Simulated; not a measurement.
**Single-point calculation, with input and output: WP₂**

The run: single-point calculation of WP₂ (12 atoms in the cell). Method and program: DFT PBEsol, scalar-relativistic, plane waves, PAW, no spin polarisation.

The structure derives from an entry of the Crystallography Open Database. It belongs to a series of runs on one base structure; here: the same crystal in its conventional cell. Figures and captions count atoms from 1; the log counts them from 0 in places.

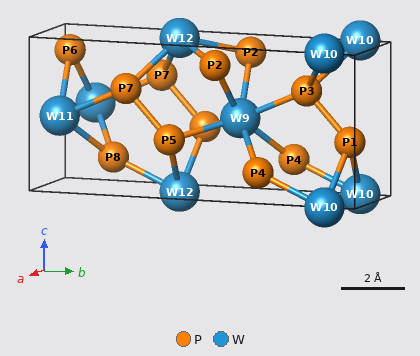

**Figure 1.** The structure as given in the input (ball-and-stick view of the cell of the calculation, seen slightly off an axis; atoms are numbered from 1 in the order of the input). An atom can appear more than once, as a periodic image. Near neighbours in the periodic cell (some may lie outside the picture): P has 1 P at 2.16 Å and 4 W at 2.47 to 2.48 Å; P has 1 P at 2.16 Å and 3 W at 2.48 Å; W has 7 P at 2.47 to 2.48 Å.

**Input**
```yaml
crystal:
  lattice:
    - [3.1495779856, 0.0, 0.0]
    - [0.0, 11.1328232364, 0.0]
    - [0.0, 0.0, 4.9541094329]
  atoms:
    - { symbol: P, position: [0.5, 0.9299001809, 0.382757201] }
    - { symbol: P, position: [0.0, 0.5700998191, 0.882757201] }
    - { symbol: P, position: [0.5, 0.7969898391, 0.7005971521] }
    - { symbol: P, position: [0.0, 0.7030101609, 0.2005971521] }
    - { symbol: P, position: [0.0, 0.4299001809, 0.382757201] }
    - { symbol: P, position: [0.5, 0.0700998191, 0.882757201] }
    - { symbol: P, position: [0.0, 0.2969898391, 0.7005971521] }
    - { symbol: P, position: [0.5, 0.2030101609, 0.2005971521] }
    - { symbol: W, position: [0.5, 0.5931203849, 0.4996456469] }
    - { symbol: W, position: [0.0, 0.9068796151, 0.9996456469] }
    - { symbol: W, position: [0.0, 0.0931203849, 0.4996456469] }
    - { symbol: W, position: [0.5, 0.4068796151, 0.9996456469] }
basis:
  ecutwfc: 420
kpoints:
  mp_grid: { grid: [12, 4, 8] }
hamiltonian:
  xc: pbesol
scf:
  occupations: { method: gaussian, width: 0.1 }
output:
  forces: true
  stress: true
  eigenvalues: true
```

Run on 1 thread of Arm Neoverse V1, 24 GiB of memory available, shared host.

Run as:
```bash
dft run input.yaml --threads 1 --pin off --max-ram 2560MiB --backend cpu --events-out ev --progress --plain --runs-dir out
```

**Output**
```
Engine: dft, aarch64-unknown-linux-gnu
Pseudopotentials: kind: paw
Pseudopotential: P, paw, valence charge 5, recommended cutoff 420 eV (normal), P.paw
Pseudopotential: W, paw, valence charge 14, recommended cutoff 420 eV (normal), W.paw
Functional definition: PBEsol
  exchange = pbesol_x
  correlation = pbesol_c
Crystal: 12 atoms, lattice volume = 173.709 Å³
Basis set: ecut = 420 eV, 3419 PW (Γ), exchange–correlation on 48×150×72 points (8 copies of the dense FFT grid, shifted against one another)
Bands: 60, of which v1, the nominal top of the filled ones, is band 48 counted from 1 (47 counted from 0)
Symmetry: 8 space group operations
Space group: Cmc21 (ITA 36), of the structure as read, at distance tolerance 5.6e-5 Å
k-points: 105 of 384 (time reversal used)
Non-local potential: P, projectors of the file, l = 0: 2, l = 1: 2, l = 2: 2
Non-local potential: W, projectors of the file, l = 0: 3, l = 1: 2, l = 2: 2, l = 3: 1
PAW form: soft (Blöchl's): semilocal exchange-correlation on the pseudo side does not see the compensation charge
PAW frozen core: P, regenerated for the run's functional, and the local potential with it (the file was generated under x = pbe(κ = 0.804, μ = 0.2195149727645171), c = pbe(β = 0.06672455060314922))
PAW frozen core: W, regenerated for the run's functional, and the local potential with it (the file was generated under x = pbe(κ = 0.804, μ = 0.2195149727645171), c = pbe(β = 0.06672455060314922))
PAW one-centre angular grid: P, 110 points (default); XC on 64 Gauss nodes
PAW one-centre angular grid: W, 590 points (default); XC on 64 Gauss nodes
Initial density: superposition of atomic densities (neutral atoms: chi_scale 0, normalization atom), corrected by the library's trained network
Initial wavefunctions: pseudopotential atomic-orbital guess
Functional: x = pbesol(κ = 0.804, μ = 0.12345679012345678), c = pbesol(β = 0.046)
SCF iter   1: F=—  HF=-46952.475098 eV  |F-HF|=—  |Δ(HF+E_count)|=         —  Δρ=8.64e-3  dr2=1.61e-1  ethr=1.77e-3  ⟨swp⟩=6.6  Hψ=27494  notcnv=0
preconditioner: auto → Kerker (q_TF=auto, 2.472 Å⁻¹)  [metal: Δε(μ)=0.010 eV  Ē_g=8.039 eV  σ=0.100 eV  W_gap=0.05  n_scr=44 (ndim 8)  ℏωp=22.5 eV  f_vac=0.000  D(μ)=2.46/eV (n_scr^D=10)]
SCF iter   2: F=—  HF=-46952.452783 eV  |F-HF|=—  |Δ(HF+E_count)|=   2.23e-2  Δρ=4.59e-3  dr2=4.28e-2  ethr=1.68e-4  ⟨swp⟩=1.0  Hψ=7252  notcnv=0  defer=2
SCF iter   3: F=—  HF=-46952.445235 eV  |F-HF|=—  |Δ(HF+E_count)|=   7.55e-3  Δρ=5.95e-4  dr2=7.06e-4  ethr=4.46e-5  ⟨swp⟩=2.0  Hψ=8123  notcnv=0  defer=2
SCF iter   4: F=—  HF=-46952.445118 eV  |F-HF|=—  |Δ(HF+E_count)|=   1.17e-4  Δρ=1.22e-4  dr2=2.59e-5  ethr=7.35e-7  ⟨swp⟩=2.0  Hψ=9073  notcnv=0  defer=2
SCF iter   5: F=—  HF=-46952.445116 eV  |F-HF|=—  |Δ(HF+E_count)|=   2.32e-6  Δρ=2.22e-5  dr2=1.32e-6  ethr=2.70e-8  ⟨swp⟩=2.0  Hψ=8017  notcnv=0  defer=2
SCF iter   6: F=-46952.445115 eV  HF=-46952.445115 eV  |F-HF|=2.29e-8  |Δ(HF+E_count)|=   2.14e-7  Δρ=4.74e-6  dr2=5.66e-8  ethr=1.04e-10  ⟨swp⟩=11.1  Hψ=31255  notcnv=0
SCF 1 converged in 6 iterations: F = -46952.445115 eV  dr2 = 5.66e-8
  greatest PAW one-centre occupation: 1.000 electrons in one spin orbital (limit 2), on the W atom at site 11 (counted from 0), in its partial waves of l = 0
```

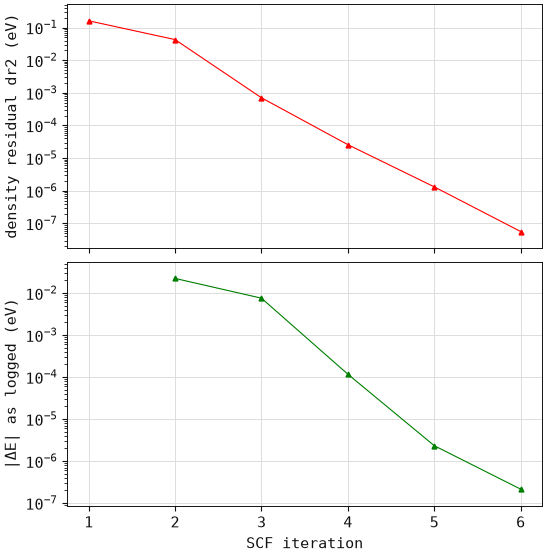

**Figure 2.** Convergence of the self-consistent field: density residual dr2 and size of the energy change against the SCF iteration. The residual falls at every step.

```
SCF converged after 6 iterations
Free energy (F): -46952.445115 eV
Harris-Foulkes:  -46952.445115 eV  (|F-HF|=2.29e-8)
Internal energy: -46952.432876 eV  (E = F + TS)
E sigma→0 (E₀):  -46952.438996 eV
Entropy (-TS):   -0.012239 eV (-1.020 meV/atom)
Fermi energy:    15.606056 eV
--- Per-component energies (eV) ---
  E_band       = -384.013403
  E_kinetic    = 2399.434399
  E_local      = -4191.492780  (includes V_loc(G=0)·N_el)
  E_nonlocal   = 282.330228
  E_hartree    = 1579.608877
  E_xc         = -1564.662516
  E_vxc        = -1460.876635  (∫ρ·V_xc dr)
  E_paw        = -38179.003320  (= ΣΔE_a)
  E_vpaw       = -572.631931  (= ΣTr[D̂ρ^β])
  E_aug_tail   = -0.000212  (compensation charges beyond the density's cutoff)
  E_ewald      = -7279.903490
  E_core_change = 1.255937  (= ΣΔE_core)
  E_smearing   = -0.012239  (= −TS)
  E_closure    = -0.000000  (closes the sum)
  Σ components = -46952.445115   (vs F -46952.445115, Δ=0.00e0)
--- Forces (eV/Å), atoms counted from 1 ---
  atom   1  P     -0.00000000     0.00089381     0.00196680
  atom   2  P     -0.00000000    -0.00089381     0.00196680
  atom   3  P      0.00000000     0.00148505    -0.00072739
  atom   4  P      0.00000000    -0.00148505    -0.00072739
  atom   5  P     -0.00000000     0.00089381     0.00196680
  atom   6  P      0.00000000    -0.00089381     0.00196680
  atom   7  P      0.00000000     0.00148505    -0.00072739
  atom   8  P      0.00000000    -0.00148505    -0.00072739
  atom   9  W      0.00000000    -0.00029794    -0.00124407
  atom  10  W      0.00000000     0.00029794    -0.00124407
  atom  11  W      0.00000000    -0.00029794    -0.00124407
  atom  12  W      0.00000000     0.00029794    -0.00124407
  max |Σ_I F_I| component: 1.86e-5 eV/Å
--- Stress (GPa, compression-positive) ---
       -0.043089       0.000000       0.000000
        0.000000       0.026950       0.000000
       -0.000000       0.000000       0.001557
  P = ⅓ Tr σ = -0.0049 GPa (-0.049 kbar)
--- Band table (eV; the first three rows and the last of 105) ---
  k-point 0: bands = ["-58.3664", "-58.3664", "-58.3596", "-58.3596", "-22.7231", "-22.7227", "-22.7144", "-22.7117", "-22.7038", "-22.7033", "-22.6652", "-22.6599", "-22.6005", "-22.5980", "-22.5916", "-22.5853", "0.2012", "1.2124", "1.4776", "3.0313", "5.1559", "5.6475", "5.8188", "5.9026", "8.0286", "8.0809", "8.3169", "8.9544", "10.1031", "10.1204", "10.7341", "11.4224", "11.8597", "11.9125", "12.2384", "12.9526", "13.0011", "13.0571", "13.0730", "13.0848", "13.4370", "13.8823", "14.0352", "14.1643", "14.3318", "14.4117", "14.6950", "14.8553", "15.4590", "15.8828", "16.1137", "16.6292", "16.9324", "16.9449", "17.6005", "17.8645", "18.3815", "18.4638", "19.6927", "19.7929"]
  k-point 1: bands = ["-58.3662", "-58.3661", "-58.3599", "-58.3598", "-22.7224", "-22.7219", "-22.7137", "-22.7121", "-22.7045", "-22.7041", "-22.6688", "-22.6658", "-22.5964", "-22.5960", "-22.5897", "-22.5848", "0.2978", "1.3038", "1.5534", "2.9810", "5.1789", "5.3354", "5.4057", "5.5602", "8.3324", "8.4668", "8.5374", "8.9842", "9.4383", "10.3729", "11.2798", "11.6362", "11.6723", "11.9146", "12.3924", "12.6886", "12.8944", "12.9610", "13.0042", "13.0721", "13.6062", "13.8029", "14.0642", "14.0791", "14.3044", "14.5243", "14.7750", "14.8961", "15.8109", "15.9665", "16.4246", "16.6492", "16.9418", "17.0149", "17.7699", "17.9145", "18.3701", "18.3711", "19.3856", "19.5309"]
  k-point 2: bands = ["-58.3654", "-58.3654", "-58.3606", "-58.3606", "-22.7202", "-22.7199", "-22.7122", "-22.7113", "-22.7065", "-22.7062", "-22.6789", "-22.6778", "-22.5915", "-22.5884", "-22.5854", "-22.5837", "0.5820", "1.5657", "1.7696", "2.7442", "4.6481", "4.6538", "5.1291", "5.2289", "8.1590", "8.6056", "8.8077", "9.3956", "9.8005", "10.9344", "11.2567", "11.7608", "11.9253", "12.0561", "12.3932", "12.5909", "12.6075", "12.7380", "12.8203", "13.1903", "13.2860", "14.0658", "14.1568", "14.2976", "14.3874", "14.5407", "14.6627", "15.2702", "16.1729", "16.5839", "16.6759", "16.7435", "16.8934", "17.1950", "18.1296", "18.1424", "18.1934", "18.5161", "18.8578", "19.3721"]
  k-point 104: bands = ["-58.3528", "-58.3528", "-58.3528", "-58.3528", "-22.9824", "-22.9824", "-22.9824", "-22.9824", "-22.6645", "-22.6645", "-22.6645", "-22.6645", "-22.5523", "-22.5523", "-22.5523", "-22.5523", "2.9261", "2.9261", "2.9261", "2.9261", "6.1904", "6.1904", "6.1904", "6.1904", "8.6352", "8.6352", "8.6352", "8.6352", "9.3691", "9.3691", "9.3691", "9.3691", "11.3804", "11.3804", "11.3804", "11.3804", "11.9077", "11.9077", "11.9077", "11.9077", "12.2302", "12.2302", "12.2302", "12.2302", "14.5259", "14.5259", "14.5259", "14.5259", "16.8753", "16.8753", "16.8753", "16.8753", "18.2985", "18.2985", "18.2985", "18.2985", "19.0837", "19.0837", "19.0837", "19.0837"]
```

**Key numbers**

| quantity | value |
| --- | --- |
| outcome | converged |
| space group (tolerance 0.01 Å) | Cmc2₁ (36) |
| electrons treated | 96 |
| free energy | −46952.4451 eV |
| Fermi energy | 15.606 eV |
| gap on the k-point mesh | none (metallic) |
| pressure | 0.00 GPa |
| largest force (length of the vector) | 0.002 eV/Å |
| wall time | 1.8 min |
| peak memory | 0.9 GiB |

**Notes**

Spin–orbit coupling is left out, which matters for W.
